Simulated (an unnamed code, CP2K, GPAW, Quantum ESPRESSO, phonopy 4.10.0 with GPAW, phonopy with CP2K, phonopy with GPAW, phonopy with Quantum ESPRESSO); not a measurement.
# TlBr (Fm-3m): frozen phonons in the unit cell, part 2 of 3

Wanted: relaxed cell and Γ modes of TlBr (Fm-3m), from more than one program.

unnamed code; DFT LDA, scalar-relativistic, plane waves, PAW (first level; the others are named where they enter).

So far. Step 4 (Relaxation): Little changed from the start: no atom moved by 0.005 Å and no cell edge by 0.1 %. Step 5 (Tight relaxation): The pressure is down to 0.009 GPa, small enough for phonons.

### 6. Linear response in the unnamed code

Linear response needs no supercell and no finite shift, so it serves as the reference. The response to a field is asked too, for the Born charges and infrared strengths.

The input, input.yaml:

```yaml
crystal:
  lattice:
    - [-3.211106263, 0.0, 3.211106263]
    - [0.0, 3.211106263, 3.211106263]
    - [-3.211106263, 3.211106263, 0.0]
  atoms:
    - { symbol: Tl, position: [0.0, 0.0, 0.0] }
    - { symbol: Br, position: [0.5, 0.5, 0.5] }
kpoints:
  mp_grid: { grid: [6, 6, 6] }
hamiltonian:
  xc: lda
scf:
  occupations: { method: fixed }
output:
  eigenvalues: true
phonons:
  method: dfpt
  dielectric: true
  rigid_motions: translations
```

Command:

```sh
$ dft run input.yaml --threads 2 --pin off --max-ram 5120MiB --backend cpu --events-out ev --progress --plain --runs-dir out
```

Numbers of over 12 decimals in the logs are rounded to 6 here.

The log of the run:

```text
[...]
Crystal: 2 atoms, lattice volume = 66.221 Å³
Basis set: ecut = 420 eV, 1291 PW (Γ), exchange–correlation on 64×64×64 points (8 copies of the dense FFT grid, shifted against one another)
Bands: 14, of which v1, the nominal top of the filled ones, is band 10 counted from 1 (9 counted from 0)
Symmetry: 48 space group operations
k-points: 30 of 216 (irreducible under 8 space group operations, time reversal used)
[...]
SCF iter   1: F=—  HF=-13841.895810 eV  |F-HF|=—  |Δ(HF+E_count)|=         —  Δρ=4.40e-3  dr2=1.36e-2  ethr=1.77e-3  ⟨swp⟩=5.1  Hψ=1985  notcnv=0  defer=42
[...]
SCF iter   7: F=-13841.888861 eV  HF=-13841.888861 eV  |F-HF|=1.46e-11  |Δ(HF+E_count)|=  3.26e-10  Δρ=3.07e-7  dr2=2.89e-11  ethr=1.00e-12  ⟨swp⟩=9.1  Hψ=2867  notcnv=0
SCF 1 converged in 7 iterations: F = -13841.888861 eV  dr2 = 2.89e-11
[...]
NSCF: frozen V_eff on 3 k-points
DFPT response loops at Γ: preconditioner auto → none (the input reference at scf.mixing.eps_inf says where Resta's filter doesn't serve); β = 0.50; Broyden in place of MSR1
── the response to a field inside a basis, on 8×8×8 k-points: an SCF that follows is theirs, and a resumed run solves both again ──
Bands: 11, of which v1, the nominal top of the filled ones, is band 10 counted from 1 (9 counted from 0)
k-points: 60 of 512 (irreducible under 12 space group operations)
[...]
Eigensolver: Dense (60 Hₖ)
SCF iter   1: F=—  HF=-13841.888025 eV  |F-HF|=—  |Δ(HF+E_count)|=         —  Δρ=4.40e-5  dr2=4.58e-7  ethr=1.00e-1
[...]
SCF iter   2: F=-13841.888026 eV  HF=-13841.888026 eV  |F-HF|=1.64e-7  |Δ(HF+E_count)|=   3.50e-7  Δρ=2.19e-5  dr2=8.35e-8  ethr=2.29e-9
SCF 1 converged in 2 iterations: F = -13841.888026 eV  dr2 = 8.35e-8
[...]
WARN: field response: ε∞ stands inside a basis, on 8×8×8 points; the force constants stand on the 6×6×6 k-mesh, whose period is 12.62 times the interband length at k = (0.0000, 0.0000, -0.5000), direct gap 1.491 eV, under 14: take them and everything formed from them as unconverged, and compare with a denser kpoints.mp_grid
SCF converged after 7 iterations
Free energy (F): -13841.888861 eV
[...]
Internal energy: -13841.888861 eV  (E = F + TS)
E sigma→0 (E₀):  -13841.888861 eV
Fermi energy:    4.892543 eV
[...]
--- Band table (eV; the first three rows and the last of 30) ---
  k-point 0: bands = [... 6 lower, 0.2668, 2.6870, 2.6870, 2.6870, 11.0782, 11.0782, 11.0782, 12.6015]
  k-point 1: bands = [... 6 lower, -0.1911, 2.7417, 2.7417, 3.2577, 9.2776, 10.1586, 10.1586, 12.3676]
  k-point 2: bands = [... 6 lower, -0.8369, 2.8621, 2.8621, 4.2464, 7.3401, 9.0316, 9.0316, 12.7285]
  k-point 29: bands = [... 6 lower, 0.5638, 0.9797, 2.0190, 2.0190, 10.0654, 10.0665, 10.8650, 10.8650]
--- Phonons (Γ-DFPT): 2 representative perturbations + reference, on 30 of 216 k-points (Σ response iterations 6) ---
  k mesh reduced under 8 symmetry operations, with k and −k counted as one. Each operation leaves every solved perturbation unchanged. A smaller set is not considered because the run solves the response to a homogeneous field
  ASR residual: 2.707e-4 → 0.000e0 eV/Å²; symmetrization residual: 3.236e-6 eV/Å²
  ASR residual per site (eV/Å²): 2.71e-4 1.78e-5
  Γ frequencies (cm⁻¹): 0.00 0.00 0.00 67.16 67.16 67.16
  ε∞ (high-frequency dielectric tensor):
        6.009833     0.000000     0.000000
        0.000000     6.009833     0.000000
        0.000000     0.000000     6.009833
  ε⁰ (static dielectric tensor: ions relaxed, cell fixed):
       17.380511     0.000000    -0.000000
        0.000000    17.380511    -0.000000
       -0.000000    -0.000000    17.380511
  ε⁰ − ε∞ (ionic part):
       11.370678     0.000000    -0.000000
        0.000000    11.370678    -0.000000
       -0.000000    -0.000000    11.370678
  softest optical mode at Γ: 67.16 cm⁻¹; the repairs (sum rule, projections) moved no ω² at Γ by more than (0.65 cm⁻¹)²
  Born effective charges Z* (e; rows j = field, columns β = displacement):
    site 0:
         1.99110   -0.00000   -0.00000
         0.00000    1.99110    0.00000
        -0.00000   -0.00000    1.99110
    site 1:
        -1.99110    0.00000    0.00000
        -0.00000   -1.99110   -0.00000
         0.00000    0.00000   -1.99110
  Z* charge neutrality: 2.217e-3 e pre-enforcement
  solved inside a basis spanned on kpoints, on 8×8×8 k-points, its susceptibility summed on 10×10×10: ε∞ is read to err by 2.2e-2, Z* by 1.5e-2 e (field_mesh: kpoints solves on kpoints); Z* is corrected for what the basis lacks
  optical modes at Γ without the LO–TO term, one row a degenerate level:
      ω (cm⁻¹)  modes    IR ((D/Å)²/amu)
         67.16      3             4.7766
  optical modes at Γ + LO–TO along q̂ = [1.0000, 0.0000, 0.0000]:
      ω (cm⁻¹)  modes    IR ((D/Å)²/amu)
         67.16      2             3.1844
        114.21      1             1.5922
  optical modes at Γ + LO–TO along q̂ = [0.0000, 1.0000, 0.0000]:
      ω (cm⁻¹)  modes    IR ((D/Å)²/amu)
         67.16      2             3.1844
        114.21      1             1.5922
  optical modes at Γ + LO–TO along q̂ = [0.0000, 0.0000, 1.0000]:
      ω (cm⁻¹)  modes    IR ((D/Å)²/amu)
         67.16      2             3.1844
        114.21      1             1.5922
```

The job ended after 14 s (2 threads of Arm Neoverse V2, shared host; peak memory 0.5 GiB).

Worked out from the results:

```
sum-rule residual before enforcement             : 2.71e-4 eV/Å²
miss of the charge sum rule                      : 0.002217 e
estimated error of the dielectric tensor         : 0.02207
estimated error of the Born charges              : 0.01519 e
highest optical zone-centre mode (no LO-TO term) : 67.16 cm⁻¹
lowest optical zone-centre mode                  : 67.16 cm⁻¹
mean high-frequency dielectric constant          : 6.010
largest Born charge in size (third of the trace) : 1.991 e
mean static dielectric constant                  : 17.38
highest mode moved by the LO-TO term             : 114.2 cm⁻¹
```

No LO-TO term; unit eigenvectors of the mass-weighted matrix. Modes at Γ, with each element's share of the kinetic energy:

| mode | frequency (cm⁻¹) | symmetry | Tl % | Br % |
| --- | --- | --- | --- | --- |
| 1 | 0.0 | T1u | 72 | 28 |
| 2 | 0.0 | T1u | 72 | 28 |
| 3 | 0.0 | T1u | 72 | 28 |
| 4 | 67.2 | T1u | 28 | 72 |
| 5 | 67.2 | T1u | 28 | 72 |
| 6 | 67.2 | T1u | 28 | 72 |

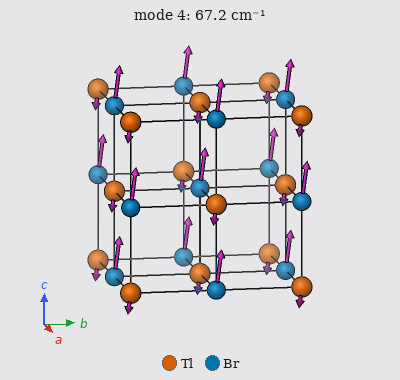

Displacement patterns of mode 4 at Γ; arrows are exaggerated. Some periodic images of atoms are drawn too.

Transverse modes. Infrared lines, with heights relative to the strongest:

| position (cm⁻¹) | label | IR intensity ((D/Å)²/amu), degenerate modes summed, relative |
| --- | --- | --- |
| 67 | T1u | 100 |

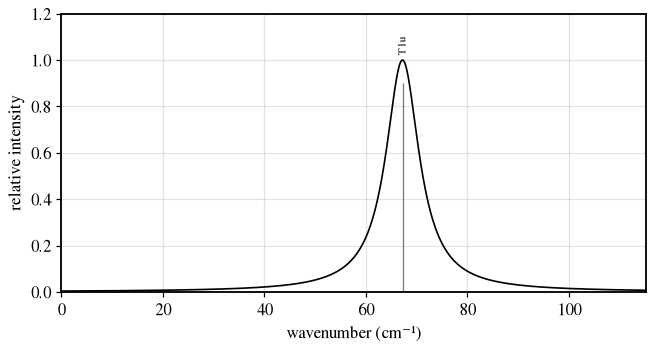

The infrared spectrum, broadened with Lorentzians of width 8 cm⁻¹; bars mark the lines.

The lowest optical mode at Γ lies at 67 cm⁻¹.

### 7. Displaced cells, GPAW LDA

At the zone centre all cells move alike, so single atoms of the unit cell are moved, by 0.03 Å along the few directions that symmetry leaves unlike. Plane waves don't move with the atoms and converge with the cutoff; the PAW setups add fixed atomic parts.

This step: DFT LDA, scalar-relativistic, plane waves, GPAW PAW setups (GPAW 26.7.0).

The input, forces.py:

```python
import os
import numpy as np
from ase.io import read, write
from gpaw import GPAW, PW, FermiDirac
from glob import glob
from ase.parallel import parprint, world

def calculator(label):
    return GPAW(mode=PW(600), xc='LDA', kpts={'size': (6, 6, 6), 'gamma': True}, occupations=FermiDirac(0.01),
                convergence={'forces': 1e-4, 'density': 1e-7}, maxiter=200, txt=label + '.txt')

forces = []
for name in sorted(glob('POSCAR-*')):
    atoms = read(name, format='vasp')
    atoms.calc = calculator(name.replace('POSCAR', 'disp'))
    forces.append(atoms.get_forces())
    parprint(name, 'energy', round(atoms.get_potential_energy(), 6), 'eV  largest force', round(float(abs(forces[-1]).max()), 5), 'eV/A', flush=True)
if world.rank == 0:
    np.save('forces.npy', np.array(forces))
```

The input, POSCAR:

```
Tl Br
 1.0000000000000000
    -3.2111062630046341    0.0000000000000000    3.2111062630046341
    -0.0000000000000000    3.2111062630046341    3.2111062630046341
    -3.2111062630046341    3.2111062630046341   -0.0000000000000000
 Tl  Br 
   1   1
Direct
 -0.0000000000000000  0.0000000000000000 -0.0000000000000000
  0.4999999999999999  0.4999999999999999  0.4999999999999998
```

The input, displace.py:

```python
import phonopy
from phonopy.interface.calculator import read_crystal_structure, write_supercells_with_displacements

cell, info = read_crystal_structure('POSCAR', interface_mode='vasp')
ph = phonopy.Phonopy(cell, supercell_matrix=[1, 1, 1], primitive_matrix='P')
ph.generate_displacements(distance=0.03)
write_supercells_with_displacements('vasp', ph.supercell, ph.supercells_with_displacements)
ph.save('phonopy_disp.yaml')
print(len(ph.supercells_with_displacements), 'displaced supercells of', len(ph.supercell), 'atoms')
```

Command:

```sh
$ python displace.py
$ mpirun -n 2 gpaw python forces.py
```

The log of the run:

```text
POSCAR-001 energy -6.791312 eV  largest force 0.0195 eV/A
POSCAR-002 energy -6.791312 eV  largest force 0.0195 eV/A
```

The largest force component is 0.019 eV/Å.

### 8. Force constants by phonopy, GPAW LDA

Forces over shifts give the constants, symmetry fills in the rest, and the drift of the forces is removed so that the acoustic modes vanish at Γ.

The input, phonons.py:

```python
import numpy as np
import phonopy

ph = phonopy.load('phonopy_disp.yaml', produce_fc=False, is_nac=False)
f = np.load('forces.npy')
ph.forces = f - f.mean(axis=1, keepdims=True)
ph.produce_force_constants()
ph.symmetrize_force_constants()
ph.run_qpoints([[0, 0, 0]])
print('THz', np.round(ph.qpoints.frequencies[0], 3))
ph.set_irreps([0, 0, 0], degeneracy_tolerance=0.05)
ph.show_irreps()
```

Command:

```sh
$ python phonons.py
```

The log of the run:

```text
THz [-0.     0.     0.     1.978  1.978  1.978]

-------------------------------
  Irreducible representations
-------------------------------
q-point: [0. 0. 0.]
Point group: m-3m
Point group at q-point: m-3m

Original rotation matrices:

     1         2         3         4         5         6
 --------  --------  --------  --------  --------  --------
  1  0  0  -1  0  0   1  1  1  -1 -1 -1   0  1  0   0 -1  0
  0  1  0   0 -1  0   0  0 -1   0  0  1   1  0  0  -1  0  0
  0  0  1   0  0 -1  -1  0  0   1  0  0  -1 -1 -1   1  1  1

     7         8         9        10        11        12
 --------  --------  --------  --------  --------  --------
  0  0 -1   0  0  1   0  0  1   0  0 -1  -1  0  0   1  0  0
  1  1  1  -1 -1 -1  -1 -1 -1   1  1  1   0 -1  0   0  1  0
  0 -1  0   0  1  0   1  0  0  -1  0  0   1  1  1  -1 -1 -1

    13        14        15        16        17        18
 --------  --------  --------  --------  --------  --------
 -1 -1 -1   1  1  1   0 -1  0   0  1  0   0  0  1   0  0 -1
  0  0  1   0  0 -1  -1  0  0   1  0  0   0  1  0   0 -1  0
  0  1  0   0 -1  0   0  0 -1   0  0  1  -1 -1 -1   1  1  1

    19        20        21        22        23        24
 --------  --------  --------  --------  --------  --------
 -1  0  0   1  0  0  -1 -1 -1   1  1  1   0 -1  0   0  1  0
  0  0 -1   0  0  1   1  0  0  -1  0  0   1  1  1  -1 -1 -1
  0 -1  0   0  1  0   0  0  1   0  0 -1  -1  0  0   1  0  0

    25        26        27        28        29        30
 --------  --------  --------  --------  --------  --------
  1  0  0  -1  0  0   1  1  1  -1 -1 -1   0  1  0   0 -1  0
 -1 -1 -1   1  1  1   0 -1  0   0  1  0   0  0  1   0  0 -1
  0  1  0   0 -1  0   0  0 -1   0  0  1   1  0  0  -1  0  0

    31        32        33        34        35        36
 --------  --------  --------  --------  --------  --------
  0  0 -1   0  0  1  -1 -1 -1   1  1  1   0 -1  0   0  1  0
[...]
37        38        39        40        41        42
 --------  --------  --------  --------  --------  --------
[...]
43        44        45        46        47        48
 --------  --------  --------  --------  --------  --------
[...]
Transformation matrix:

-0.500  0.000 -0.500
 0.000  0.500  0.500
 0.500  0.500  0.000

Rotation matrices after transformation matrix:

     E         i        C4        S4       C4^2       sgh
 --------  --------  --------  --------  --------  --------
[...]
C4        S4       C4^2       sgh       C2        sgd
 --------  --------  --------  --------  --------  --------
[...]
C4^2       sgh       C2        sgd       C3        S6
 --------  --------  --------  --------  --------  --------
[...]
C2        sgd       C3        S6        C4        S4
 --------  --------  --------  --------  --------  --------
[...]
C3        S6        C2        sgd       C3        S6
 --------  --------  --------  --------  --------  --------
[...]
C4        S4        C3        S6        C4        S4
 --------  --------  --------  --------  --------  --------
[...]
0  1  0   0 -1  0   0  0  1   0  0 -1   0  0  1   0  0 -1
  1  0  0  -1  0  0   1  0  0  -1  0  0   0 -1  0   0  1  0

    C3        S6        C2        sgd       C3        S6
 --------  --------  --------  --------  --------  --------
  0 -1  0   0  1  0  -1  0  0   1  0  0   0 -1  0   0  1  0
  0  0  1   0  0 -1   0  0  1   0  0 -1   0  0 -1   0  0  1
 -1  0  0   1  0  0   0  1  0   0 -1  0   1  0  0  -1  0  0

    C2        sgd       C3        S6        C4        S4
 --------  --------  --------  --------  --------  --------
 -1  0  0   1  0  0   0  1  0   0 -1  0   1  0  0  -1  0  0
  0  0 -1   0  0  1   0  0 -1   0  0  1   0  0 -1   0  0  1
  0 -1  0   0  1  0  -1  0  0   1  0  0   0  1  0   0 -1  0

Character table:

  1 (  -0.000): T1u
    ( 3,   0.0) ( 3, 180.0) ( 1,   0.0) ( 1, 180.0) ( 1, 180.0) ( 1,   0.0)
    ( 1,   0.0) ( 1, 180.0) ( 1, 180.0) ( 1,   0.0) ( 1, 180.0) ( 1,   0.0)
    ( 1, 180.0) ( 1,   0.0) ( 1, 180.0) ( 1,   0.0) ( 0,   0.0) ( 0,   0.0)
    ( 1, 180.0) ( 1,   0.0) ( 0,   0.0) ( 0,   0.0) ( 1,   0.0) ( 1, 180.0)
    ( 0,   0.0) ( 0,   0.0) ( 1, 180.0) ( 1,   0.0) ( 0,   0.0) ( 0,   0.0)
    ( 1,   0.0) ( 1, 180.0) ( 0,   0.0) ( 0,   0.0) ( 1,   0.0) ( 1, 180.0)
    ( 0,   0.0) ( 0,   0.0) ( 1, 180.0) ( 1,   0.0) ( 0,   0.0) ( 0,   0.0)
    ( 1, 180.0) ( 1,   0.0) ( 0,   0.0) ( 0,   0.0) ( 1,   0.0) ( 1, 180.0)

  4 (   1.978): T1u
    ( 3,   0.0) ( 3, 180.0) ( 1,   0.0) ( 1, 180.0) ( 1, 180.0) ( 1,   0.0)
    ( 1,   0.0) ( 1, 180.0) ( 1, 180.0) ( 1,   0.0) ( 1, 180.0) ( 1,   0.0)
    ( 1, 180.0) ( 1,   0.0) ( 1, 180.0) ( 1,   0.0) ( 0,   0.0) ( 0,   0.0)
    ( 1, 180.0) ( 1,   0.0) ( 0,   0.0) ( 0,   0.0) ( 1,   0.0) ( 1, 180.0)
    ( 0,   0.0) ( 0,   0.0) ( 1, 180.0) ( 1,   0.0) ( 0,   0.0) ( 0,   0.0)
    ( 1,   0.0) ( 1, 180.0) ( 0,   0.0) ( 0,   0.0) ( 1,   0.0) ( 1, 180.0)
    ( 0,   0.0) ( 0,   0.0) ( 1, 180.0) ( 1,   0.0) ( 0,   0.0) ( 0,   0.0)
    ( 1, 180.0) ( 1,   0.0) ( 0,   0.0) ( 0,   0.0) ( 1,   0.0) ( 1, 180.0)
```

Numbers from this step:

```
highest optical zone-centre mode (no LO-TO term) : 65.97 cm⁻¹
lowest optical zone-centre mode                  : 65.97 cm⁻¹
```

No LO-TO term; unit eigenvectors of the mass-weighted matrix. Modes at Γ, with each element's share of the kinetic energy:

| mode | frequency (cm⁻¹) | symmetry | Tl % | Br % |
| --- | --- | --- | --- | --- |
| 1 | 0.0 | T1u | 72 | 28 |
| 2 | 0.0 | T1u | 72 | 28 |
| 3 | 0.0 | T1u | 72 | 28 |
| 4 | 66.0 | T1u | 28 | 72 |
| 5 | 66.0 | T1u | 28 | 72 |
| 6 | 66.0 | T1u | 28 | 72 |

The highest optical mode goes from 67.2 cm⁻¹ in the first level to 66.0 cm⁻¹ in the same cell.

### 9. The two compared: unnamed-code LDA and GPAW LDA 600

Modes are matched by rank at each shared wavevector, so modes of unlike symmetry can be paired where their order differs.

Numbers from this step:

* root-mean-square difference: 1.19 cm⁻¹
* largest difference: 1.19 cm⁻¹

Mode numbers are those of the first run; the acoustic modes at Γ are left out. Frequencies side by side, by row:

| q (reciprocal lattice) | mode | unnamed-code LDA (cm⁻¹) | GPAW LDA 600 (cm⁻¹) |
| --- | --- | --- | --- |
| 0 0 0 | 4 | 67.16 | 65.97 |
| 0 0 0 | 5 | 67.16 | 65.97 |
| 0 0 0 | 6 | 67.16 | 65.97 |

The largest difference on the solved modes is 1.19 cm⁻¹, 1.8 % of the first level's highest frequency.

### 10. Relaxing the cell, Quantum ESPRESSO LDA

A level has its own equilibrium cell, which is sought here; levels that aren't relaxed below take the first one's cell. Plane waves with JTH PAW potentials: the basis doesn't move with the atoms and converges with the cutoff.

This step: DFT LDA, scalar-relativistic, plane waves, JTH PAW pseudopotentials (Quantum ESPRESSO 7.5).

The input, relax.py:

```python
import os
import numpy as np
from ase.io import read, write
from ase.calculators.espresso import Espresso, EspressoProfile
from ase.constraints import FixSymmetry
from ase.optimize import BFGS
from ase.filters import FrechetCellFilter

def calculator(label):
    return Espresso(profile=EspressoProfile(command='mpirun -n 2 pw.x -nk 2', pseudo_dir=os.path.abspath('pseudo')), directory=label,
                    pseudopotentials={'Tl': 'Tl.upf', 'Br': 'Br.upf'}, kpts=(6, 6, 6),
                    input_data=dict(ecutwfc=40.0, ecutrho=200.0, occupations='smearing', smearing='gaussian', degauss=0.002, conv_thr=1e-10,
                                    mixing_beta=0.7, electron_maxstep=200, tprnfor=True, tstress=True))

atoms = read('POSCAR')
atoms.set_constraint(FixSymmetry(atoms, symprec=1e-3))
atoms.calc = calculator('relax')
opt = BFGS(FrechetCellFilter(atoms), trajectory='relax.traj')
if not opt.run(fmax=0.002, steps=80):
    raise RuntimeError('relaxation not converged')
print('cell', atoms.cell.cellpar().round(4), 'volume per atom', round(atoms.get_volume() / len(atoms), 4))
```

POSCAR is that of step 7.

Command:

```sh
$ python relax.py
```

The log of the run:

```text
[clock times left out]
Step          Energy          fmax
BFGS:    0   -13778.775229        0.051499
BFGS:    1   -13778.775277        0.047008
BFGS:    2   -13778.774597        0.017501
BFGS:    3   -13778.774906        0.000151
cell [ 4.5268  4.5268  4.5268 60.     60.     60.    ] volume per atom 32.7966
```

The steps of the relaxation:

| step | energy less that of the first step (eV) | volume (Å³) |
| --- | --- | --- |
| 1 | 0.0000 | 66.22 |
| 2 | 0.0000 | 66.15 |
| 3 | 0.0006 | 65.39 |
| 4 | 0.0003 | 65.59 |

| conventional cell, symmetrised | before | after | change |
| --- | --- | --- | --- |
| a (Å) | 6.422 | 6.402 | -0.3 % |
| b (Å) | 6.422 | 6.402 | -0.3 % |
| c (Å) | 6.422 | 6.402 | -0.3 % |
| volume (Å³/atom) | 33.11 | 32.80 | -0.9 % |

The relaxed structure:

```
Tl Br
1.0
    -3.20093    0.00000    3.20093
     0.00000    3.20093    3.20093
    -3.20093    3.20093    0.00000
Tl Br
1 1
Direct
  0.00000 0.00000 0.00000
  0.50000 0.50000 0.50000
```

Numbers from this step:

| Item | Value |
| --- | --- |
| volume per atom | 32.80 Å³ |

Its volume is 0.9 % below that of the first level.

### 11. Forces on displaced atoms, Quantum ESPRESSO LDA (own cell)

The input, forces.py:

```python
import os
import numpy as np
from ase.io import read, write
from ase.calculators.espresso import Espresso, EspressoProfile
from glob import glob

def calculator(label):
    return Espresso(profile=EspressoProfile(command='mpirun -n 2 pw.x -nk 2', pseudo_dir=os.path.abspath('pseudo')), directory=label,
                    pseudopotentials={'Tl': 'Tl.upf', 'Br': 'Br.upf'}, kpts=(6, 6, 6),
                    input_data=dict(ecutwfc=40.0, ecutrho=200.0, occupations='smearing', smearing='gaussian', degauss=0.002, conv_thr=1e-10,
                                    mixing_beta=0.7, electron_maxstep=200, tprnfor=True, tstress=False))

forces = []
for name in sorted(glob('POSCAR-*')):
    atoms = read(name, format='vasp')
    atoms.calc = calculator(name.replace('POSCAR', 'disp'))
    forces.append(atoms.get_forces())
    print(name, 'energy', round(atoms.get_potential_energy(), 6), 'eV  largest force', round(float(abs(forces[-1]).max()), 5), 'eV/A', flush=True)
np.save('forces.npy', np.array(forces))
```

The input, POSCAR:

```
Tl Br
 1.0000000000000000
    -3.2009304000000012    0.0000000000000000    3.2009304000000012
     0.0000000000000000    3.2009304000000003    3.2009304000000007
    -3.2009304000000012    3.2009304000000007    0.0000000000000000
 Tl  Br 
   1   1
Direct
 -0.0000000000000000  0.0000000000000000  0.0000000000000000
  0.5000000000000000  0.4999999999999999  0.5000000000000000
```

displace.py is that of step 7.

Command:

```sh
$ python displace.py
$ python forces.py
```

The log of the run:

```text
POSCAR-001 energy -13778.774454 eV  largest force 0.02133 eV/A
POSCAR-002 energy -13778.774454 eV  largest force 0.02157 eV/A
```

The largest force component is 0.022 eV/Å.

[end of part 2 of 3]

[Host names and launcher messages were left out of these logs when they were recorded.]

[Logs are printed without paths, hosts, clocks, repeated set-up lines and the standing remarks that a program may print on its own settings, such as how far it seeks lower states.]

[Hosts, paths, dates, database ids (printed as entryN), source tags and the programs' standing remarks are cut or masked in the printed files.]
